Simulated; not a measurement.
# C₂H₄BFO: single points with varied inputs, part 2 of 2

Gaussian basis; the settings change from run to run.

**7. PBEsol/6-31G***

Options: D3(BJ) with three-body dispersion.

Contents of in.yaml:

```yaml
crystal:
  periodic: [false, false, false]
  atoms:
    - {symbol: C, position_ang: [1.237262, 0.012465, -0.057218]}
    - {symbol: C, position_ang: [-0.076058, -0.241185, -0.116851]}
    - {symbol: O, position_ang: [-0.620197, -1.361215, -0.654731]}
    - {symbol: B, position_ang: [-1.065734, 0.805015, 0.464055]}
    - {symbol: F, position_ang: [-2.366565, 0.588602, 0.423432]}
    - {symbol: H, position_ang: [1.580451, 0.934750, 0.391224]}
    - {symbol: H, position_ang: [1.991568, -0.669534, -0.441435]}
    - {symbol: H, position_ang: [0.078507, -1.937325, -0.982888]}
    - {symbol: H, position_ang: [-0.670634, 1.822128, 0.957212]}
basis:
  gaussian: {orbitals: "6-31G*"}
hamiltonian: {xc: {name: PBEsol}, dispersion: d3bjatm}
output: {forces: true}
```

Command:

```sh
$ dft run in.yaml --threads 2 --pin off --events-out ev --progress --plain --max-ram 4352MiB
```

Log, cut to the lines that bear on the results:

```text
Functional definition: PBEsol
  name "PBEsol"
  cite "Perdew et al., Phys. Rev. Lett. 100, 136406 (2008) doi:10.1103/PhysRevLett.100.136406"
  cite "Perdew, Burke & Ernzerhof, Phys. Rev. Lett. 77, 3865 (1996) doi:10.1103/PhysRevLett.77.3865"
  parent pbesol
[...]
910 factors; their error is unknown
[...]
mean field -7543.59492044 eV, -277.2220000939 hartree, gradient 6.6e-5 eV, S^2 0.000000; 0 other end points of the search recorded, 0 dependent functions left out
[...]
reference -7543.59494259 eV, -277.2220009078 hartree; 19, 19 occupied and 64, 64 virtual orbitals, 910 factors
Total energy: -7543.64801754 eV, -277.2239513762 hartree
Atom 0 at     1.237262     0.012465    -0.057218 Å, force     0.437322     0.116389     0.035891 eV/Å
Atom 1 at    -0.076058    -0.241185    -0.116851 Å, force    -0.656790    -0.040542     0.013884 eV/Å
Atom 2 at    -0.620197    -1.361215    -0.654731 Å, force    -0.976504     0.265664     0.185363 eV/Å
Atom 3 at    -1.065734     0.805015     0.464055 Å, force     0.251066    -0.191379    -0.109623 eV/Å
Atom 4 at    -2.366565     0.588602     0.423432 Å, force    -0.458781    -0.062675    -0.007667 eV/Å
Atom 5 at     1.580451     0.934750     0.391224 Å, force     0.198053     0.401016     0.192216 eV/Å
Atom 6 at     1.991568    -0.669534    -0.441435 Å, force     0.363865    -0.279239    -0.160137 eV/Å
Atom 7 at     0.078507    -1.937325    -0.982888 Å, force     0.727189    -0.515174    -0.298561 eV/Å
Atom 8 at    -0.670634     1.822128     0.957212 Å, force     0.114581     0.305939     0.148635 eV/Å
Dipole moment:     0.439608    -0.173360    -0.110805 e Å
```

Run time: 1.1 s. Hardware: 2 threads of Arm Neoverse V2, shared host.

Largest force 1.029 eV/Å, dipole 2.33 D.

**8. B3LYP5/STO-3G**

Options: a point charge of -1.00 e beside it, high accuracy.

in.yaml: that of step 7 with these lines changed.

```diff
@@ -13,4 +13,5 @@
 basis:
-  gaussian: {orbitals: "6-31G*"}
-hamiltonian: {xc: {name: PBEsol}, dispersion: d3bjatm}
+  gaussian: {orbitals: STO-3G, point_charges: [{charge: -1.00, position_ang: [5.900, 0.912, -0.109]}]}
+hamiltonian: {xc: {name: B3LYP5}}
+accuracy: high
 output: {forces: true}
```

Launched as before.

Log, cut to the lines that bear on the results:

```text
Functional definition: B3LYP5
  name "B3LYP5"
  cite "Stephens, Devlin, Chabalowski & Frisch, J. Phys. Chem. 98, 11623 (1994) doi:10.1021/j100096a001"
  cite "Becke, Phys. Rev. A 38, 3098 (1988) doi:10.1103/PhysRevA.38.3098"
  cite "Lee, Yang & Parr, Phys. Rev. B 37, 785 (1988) doi:10.1103/PhysRevB.37.785"
  cite "Vosko, Wilk & Nusair, Can. J. Phys. 58, 1200 (1980) doi:10.1139/p80-159"
[...]
588 factors; integrals over basis functions are off by at most 3.9e-8 eV
[...]
mean field -7473.41596787 eV, -274.6429711558 hartree, gradient 1.9e-8 eV, S^2 0.000000; 0 other end points of the search recorded, 0 dependent functions left out
[...]
reference -7473.41599818 eV, -274.6429722698 hartree; 19, 19 occupied and 10, 10 virtual orbitals, 588 factors
Total energy: -7473.41599818 eV, -274.6429722698 hartree
Atom 0 at     1.237262     0.012465    -0.057218 Å, force     0.944112     0.163264     0.044976 eV/Å
Atom 1 at    -0.076058    -0.241185    -0.116851 Å, force     0.367445     1.641482     0.810477 eV/Å
Atom 2 at    -0.620197    -1.361215    -0.654731 Å, force    -4.428222    -0.435267     0.016234 eV/Å
Atom 3 at    -1.065734     0.805015     0.464055 Å, force    -0.454821     0.545700     0.296301 eV/Å
Atom 4 at    -2.366565     0.588602     0.423432 Å, force    -0.032382     0.079636     0.041895 eV/Å
Atom 5 at     1.580451     0.934750     0.391224 Å, force     0.376088     0.385916     0.169802 eV/Å
Atom 6 at     1.991568    -0.669534    -0.441435 Å, force     0.408793    -0.215429    -0.136854 eV/Å
Atom 7 at     0.078507    -1.937325    -0.982888 Å, force     2.925015    -1.704701    -1.019993 eV/Å
Atom 8 at    -0.670634     1.822128     0.957212 Å, force    -0.085733    -0.440681    -0.216027 eV/Å
Dipole moment:     0.313114    -0.143511    -0.090148 e Å
```

It took 1.6 s on 2 threads of Arm Neoverse V2, shared host.

Largest force 4.450 eV/Å, dipole 1.71 D.

**9. BLYP/def2-TZVPP**

Set apart from the defaults: atoms shaken by 0.08 Å, finite nuclei, D3(BJ) dispersion.

Contents of in.yaml:

```yaml
crystal:
  periodic: [false, false, false]
  atoms:
    - {symbol: C, position_ang: [1.143071, -0.045014, -0.033678]}
    - {symbol: C, position_ang: [-0.134815, -0.275718, -0.100128]}
    - {symbol: O, position_ang: [-0.578222, -1.256880, -0.525591]}
    - {symbol: B, position_ang: [-1.163251, 0.760856, 0.426293]}
    - {symbol: F, position_ang: [-2.518260, 0.587622, 0.211426]}
    - {symbol: H, position_ang: [1.605973, 0.939998, 0.330127]}
    - {symbol: H, position_ang: [1.999312, -0.701661, -0.523025]}
    - {symbol: H, position_ang: [0.124354, -1.960260, -1.028993]}
    - {symbol: H, position_ang: [-0.608196, 1.783232, 0.984146]}
basis:
  gaussian: {orbitals: def2-TZVPP, nuclear_model: gaussian}
hamiltonian: {xc: {name: BLYP}, dispersion: d3bj}
```

Launched as before.

Log:

```text
Functional definition: BLYP
  name "BLYP"
  cite "Becke, Phys. Rev. A 38, 3098 (1988) doi:10.1103/PhysRevA.38.3098"
  cite "Lee, Yang & Parr, Phys. Rev. B 37, 785 (1988) doi:10.1103/PhysRevB.37.785"
  parameter beta = 0.0042
  parameter a = 0.04918
  parameter b = 0.132
  parameter c = 0.2533
  parameter d = 0.349
  exchange = b88_x(beta = beta)
  correlation = lyp_c(a = a, b = b, c = c, d = d)
1072 factors; their error is unknown
mean field evaluation 1: about -7565.8343 eV, gradient 8.0e1 eV
mean field evaluation 2: about -7517.8461 eV, gradient 1.5e2 eV
mean field evaluation 4: about -7578.6688 eV, gradient 1.9e1 eV
mean field evaluation 8: about -7579.3608 eV, gradient 3.5e-1 eV
mean field evaluation 16: about -7579.3437 eV, gradient 1.2e-4 eV
mean field -7579.34372636 eV, -278.5357444802 hartree, gradient 6.0e-5 eV, S^2 0.000000; 0 other end points of the search recorded, 0 dependent functions left out
reference -7579.34406708 eV, -278.5357570011 hartree; 19, 19 occupied and 192, 192 virtual orbitals, 1072 factors
Total energy: -7579.65993765 eV, -278.5473650306 hartree
```

Run time: 1.9 s. Hardware: 2 threads of Arm Neoverse V2, shared host.

**10. r2SCANh/def2-TZVP**

Set apart from the defaults: density fitting with cc-pVTZ-jkfit, the search for lower states set to full.

Contents of in.yaml:

```yaml
crystal:
  periodic: [false, false, false]
  atoms:
    - {symbol: C, position_ang: [1.237262, 0.012465, -0.057218]}
    - {symbol: C, position_ang: [-0.076058, -0.241185, -0.116851]}
    - {symbol: O, position_ang: [-0.620197, -1.361215, -0.654731]}
    - {symbol: B, position_ang: [-1.065734, 0.805015, 0.464055]}
    - {symbol: F, position_ang: [-2.366565, 0.588602, 0.423432]}
    - {symbol: H, position_ang: [1.580451, 0.934750, 0.391224]}
    - {symbol: H, position_ang: [1.991568, -0.669534, -0.441435]}
    - {symbol: H, position_ang: [0.078507, -1.937325, -0.982888]}
    - {symbol: H, position_ang: [-0.670634, 1.822128, 0.957212]}
basis:
  gaussian: {orbitals: def2-TZVP, fitting: {mean_field: cc-pVTZ-jkfit}}
hamiltonian: {xc: {name: r2SCANh}}
scf: {lower_state_search: full}
output: {forces: true}
```

Same command.

Log, cut to the lines that bear on the results:

```text
Functional definition: r2SCANh
  name "r2SCANh"
  cite "Bursch, Neugebauer, Ehlert & Grimme, J. Chem. Phys. 156, 134105 (2022) doi:10.1063/5.0086040"
  cite "Furness, Kaplan, Ning, Perdew & Sun, J. Phys. Chem. Lett. 11, 8208 (2020) doi:10.1021/acs.jpclett.0c02405"
  cite "Furness, Kaplan, Ning, Perdew & Sun, J. Phys. Chem. Lett. 11, 9248 (2020) doi:10.1021/acs.jpclett.0c03077"
  parent r2scan
[...]
515 factors; integrals over basis functions are off by at most 8.4e-1 eV
[...]
mean field -7578.93802705 eV, -278.5208353054 hartree, gradient 7.1e-5 eV, S^2 0.000000; 0 other end points of the search recorded, 0 dependent functions left out
[...]
reference -7578.93803734 eV, -278.5208356835 hartree; 19, 19 occupied and 160, 160 virtual orbitals, 515 factors
Total energy: -7578.93803734 eV, -278.5208356835 hartree
Atom 0 at     1.237262     0.012465    -0.057218 Å, force     0.131114     0.001451    -0.006154 eV/Å
Atom 1 at    -0.076058    -0.241185    -0.116851 Å, force    -0.009502     0.151627     0.077242 eV/Å
Atom 2 at    -0.620197    -1.361215    -0.654731 Å, force    -0.082301    -0.083609    -0.038266 eV/Å
Atom 3 at    -1.065734     0.805015     0.464055 Å, force     0.029205     0.029342     0.013691 eV/Å
Atom 4 at    -2.366565     0.588602     0.423432 Å, force    -0.007217    -0.025331    -0.012678 eV/Å
Atom 5 at     1.580451     0.934750     0.391224 Å, force    -0.026112    -0.057891    -0.028135 eV/Å
Atom 6 at     1.991568    -0.669534    -0.441435 Å, force    -0.038381     0.030025     0.017226 eV/Å
Atom 7 at     0.078507    -1.937325    -0.982888 Å, force     0.019692    -0.001858    -0.001739 eV/Å
Atom 8 at    -0.670634     1.822128     0.957212 Å, force    -0.016498    -0.043756    -0.021187 eV/Å
Dipole moment:     0.514062    -0.139262    -0.097495 e Å
```

Run time: 3.9 s. Hardware: 2 threads of Arm Neoverse V2, shared host.

Largest force 0.170 eV/Å, dipole 2.60 D.

**11. All runs side by side**

| level | charge | multiplicity | geometry | functions | energy (eV) | time |
| --- | --- | --- | --- | --- | --- | --- |
| wB97X-V/ANO-RCC-VTZP | 0 | 1 | scaled | 206 | -7576.513 | 14 s |
| SPW92/6-31G* | 0 | 1 | shaken | 83 | -7516.503 | 0.55 s |
| PBE/6-31G* | -1 | 2 | relaxed | 83 | -7569.967 | 5.5 s |
| HSE06/def2-SVPD | 0 | 1 | shaken | 138 | -7562.500 | 3.1 s |
| RPA/aug-cc-pVDZ | 0 | 1 | relaxed | 151 | -7563.772 | 0.8 s |
| PBEsol/6-31G* | 0 | 1 | relaxed | 83 | -7543.648 | 1.1 s |
| B3LYP5/STO-3G | 0 | 1 | relaxed, point charge | 29 | -7473.416 | 1.6 s |
| BLYP/def2-TZVPP | 0 | 1 | shaken | 211 | -7579.660 | 1.9 s |
| r2SCANh/def2-TZVP | 0 | 1 | relaxed | 179 | -7578.938 | 3.9 s |

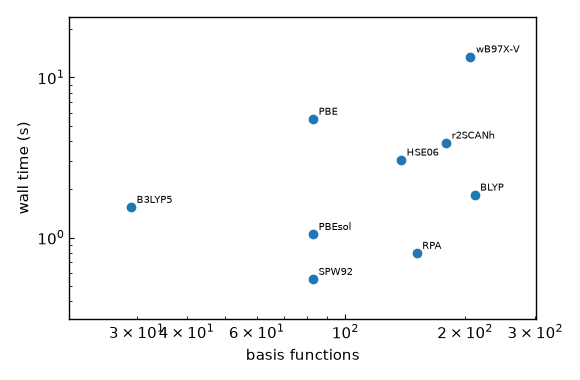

Wall time against the number of basis functions (shared host).

**12. Summary of results**

This closing draws on all 2 parts.

```
                                         quantity                       value
                                             runs                           9
                                         quickest        SPW92/6-31G*, 0.55 s
                                          slowest  wB97X-V/ANO-RCC-VTZP, 14 s
spread of total energies, same state and geometry                     35.3 eV
                  dipole, same state and geometry              2.33 to 2.60 D
```

Run time spans a factor of 25, from SPW92/6-31G* to wB97X-V/ANO-RCC-VTZP. The jobs differ in tasks and options as well as level. Total energies at one charge and spin differ by 35 eV between levels, so only differences within one level mean anything. At the PBE0-D4/def2-TZVP geometry and in the same state, runs without warnings or point charges leave forces up to 1.03 eV/Å (PBEsol/6-31G*), against 19.8 eV/Å where the atoms were moved.
